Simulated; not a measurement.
## C$_{2}$H$_{7}$B: single-point calculation

The run: single-point calculation of C$_{2}$H$_{7}$B. Method and program: RKS PBE-QIDH (frozen core)/def2-TZVPP.

The geometry comes from this level: PBE0-D4/def2-TZVP.

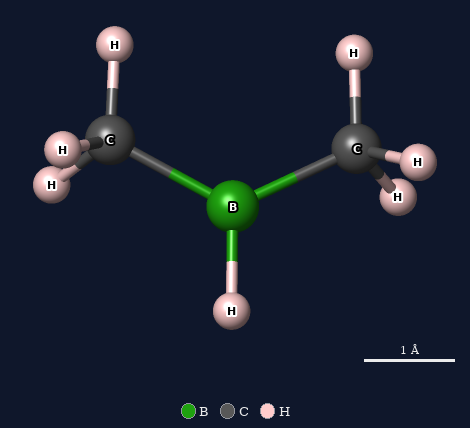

Fig. 1: The structure as given in the input (ball-and-stick view, seen at a tilt). Bond lengths as drawn: B–C 1.56 Å, B–H 1.21 Å and C–H 1.09 to 1.10 Å.

Summary

```json
{"quantity": "outcome", "value": "converged"}
{"quantity": "total energy", "value": "−2861.3824 eV"}
{"quantity": "mean-field energy", "value": "−2856.6656 eV"}
{"quantity": "SCF solution under orbital rotations", "value": "stable"}
{"quantity": "hardware", "value": "8 threads of Intel Xeon @ 2.50GHz, 31 GiB of memory available, shared host"}
{"quantity": "wall time", "value": "1.3 s (CPU time 7.8 s)"}
{"quantity": "peak memory", "value": "0.6 GiB"}
```

Input file
```yaml
crystal:
  periodic: [false, false, false]
  atoms:
    - {symbol: B, position_ang: [-1.101448, 0.557539, -0.601791]}
    - {symbol: C, position_ang: [-0.389772, -0.201416, -1.761855]}
    - {symbol: C, position_ang: [-1.693472, -0.113725, 0.673810]}
    - {symbol: H, position_ang: [-1.211743, 1.753373, -0.703880]}
    - {symbol: H, position_ang: [-0.285788, -1.279412, -1.623841]}
    - {symbol: H, position_ang: [-0.934407, -0.019987, -2.698105]}
    - {symbol: H, position_ang: [0.602999, 0.230642, -1.939701]}
    - {symbol: H, position_ang: [-1.277696, 0.357333, 1.573322]}
    - {symbol: H, position_ang: [-1.553042, -1.194115, 0.744334]}
    - {symbol: H, position_ang: [-2.768705, 0.103096, 0.728414]}
basis:
  gaussian: {orbitals: def2-TZVPP}
hamiltonian: {xc: {name: PBE-QIDH}}
```

Launch command:
```bash
dft run in.yaml --threads 8 --pin off --events-out ev --progress --plain --max-ram 19148MiB
```

Log
```
Functional definition: PBE-QIDH
  name "PBE-QIDH"
  cite "Brémond, Sancho-García, Pérez-Jiménez & Adamo, J. Chem. Phys. 141, 031101 (2014) doi:10.1063/1.4890314"
  cite "Perdew, Burke & Ernzerhof, Phys. Rev. Lett. 77, 3865 (1996) doi:10.1103/PhysRevLett.77.3865"
  parameter a = 3^(-1/3)
  parameter c = 1/3
  exchange = (1 - a)*pbe_x + a*exact_x
  correlation = (1 - c)*pbe_c + c*(mp2_os + mp2_ss)
1090 factors; integrals over basis functions are off by at most 1.2e-3 eV
mean field evaluation 1: about -2852.5536 eV, gradient 4.2e1 eV
mean field evaluation 2: about -2852.5547 eV, gradient 4.2e1 eV
mean field evaluation 4: about -2856.6523 eV, gradient 1.7e0 eV
mean field evaluation 8: about -2856.6656 eV, gradient 7.4e-2 eV
mean field evaluation 16: about -2856.6656 eV, gradient 2.4e-6 eV
mean field -2856.66559625 eV, -104.9805243449 hartree, gradient 2.4e-6 eV, S^2 0.000000; 0 other end points of the search recorded, 0 dependent functions left out
3 core orbitals not correlated: weight in the atoms' cores, before any rotation towards them, 1.000 or more for the frozen orbitals, at most 0.000 for the correlated occupied ones
reference -2856.66560819 eV, -104.9805247834 hartree; 9, 9 occupied and 179, 179 virtual orbitals, 1090 factors
second order -14.15046204 eV of doubles, -0.00000000 eV of singles
Total energy: -2861.38242887 eV, -105.1538647462 hartree
```
